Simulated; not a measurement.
# Single-point calculation of MoSeBr₄

System: MoSeBr₄.
Method: RKS revPBE-d3bjatm/def2-mTZVPP.

The geometry comes from this level: r2SCAN-D4/def2-SVP.

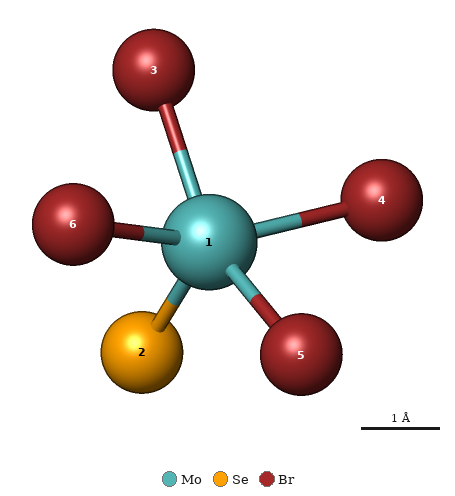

The structure (ball-and-stick view, seen at a tilt; atoms are numbered from 1 in the order of the input). Sticks mark near contacts. Bond lengths as drawn: Br–Mo 2.46 Å and Mo–Se 2.21 Å.

Results in brief:

- outcome: converged
- total energy: −347369.9135 eV
- mean-field energy: −347368.9476 eV
- dispersion energy: −0.9659 eV
- SCF solution under orbital rotations: stable
- hardware: 4 threads of Intel Xeon @ 2.60GHz, 23 GiB of memory available, shared host
- wall time: 2.7 s (CPU time 9.7 s)
- peak memory: 0.56 GiB

Input file:
```yaml
crystal:
  periodic: [false, false, false]
  atoms:
    - {symbol: Mo, position_ang: [0.000099, -0.000162, 0.029918]}
    - {symbol: Se, position_ang: [0.004930, -0.007687, 2.243375]}
    - {symbol: Br, position_ang: [2.384722, 0.015146, -0.573665]}
    - {symbol: Br, position_ang: [-0.014451, 2.387856, -0.560075]}
    - {symbol: Br, position_ang: [-2.387134, -0.011004, -0.563323]}
    - {symbol: Br, position_ang: [0.011833, -2.384148, -0.576240]}
basis:
  gaussian: {orbitals: def2-mTZVPP}
hamiltonian: {xc: {name: revPBE}, dispersion: d3bjatm}
scf: {omitted_lower_state_checks: [starts]}
```

Command:
```bash
dft run in.yaml --threads 4 --pin off --events-out ev --progress --plain --max-ram 4787MiB
```

What the program printed:
```
Functional definition: revPBE
  name "revPBE"
  cite "Zhang & Yang, Phys. Rev. Lett. 80, 890 (1998) doi:10.1103/PhysRevLett.80.890"
  cite "Perdew, Burke & Ernzerhof, Phys. Rev. Lett. 77, 3865 (1996) doi:10.1103/PhysRevLett.77.3865"
  parameter kappa = 1.245
  parameter beta = 0.06672455060314922
  exchange = pbe_x(kappa = kappa, mu = beta*pi^2/3)
  correlation = pbe_c(beta = beta)
these checks for a lower state are left out or cut short: starts
2129 factors; their error is unknown
mean field evaluation 1: about -347367.2360 eV, gradient 3.1e1 eV
mean field evaluation 2: about -347336.4315 eV, gradient 1.1e2 eV
mean field evaluation 4: about -347365.0186 eV, gradient 4.3e1 eV
mean field evaluation 8: about -347368.9475 eV, gradient 7.4e-5 eV
mean field -347368.94752899 eV, -12765.5733665610 hartree, gradient 7.4e-5 eV, S^2 0.000000; 0 other end points of the search recorded, 0 dependent functions left out
reference -347368.94758995 eV, -12765.5733688013 hartree; 94, 94 occupied and 119, 119 virtual orbitals, 2129 factors
Total energy: -347369.91346584 eV, -12765.6088640856 hartree
Checks for a lower state left out: starts
```
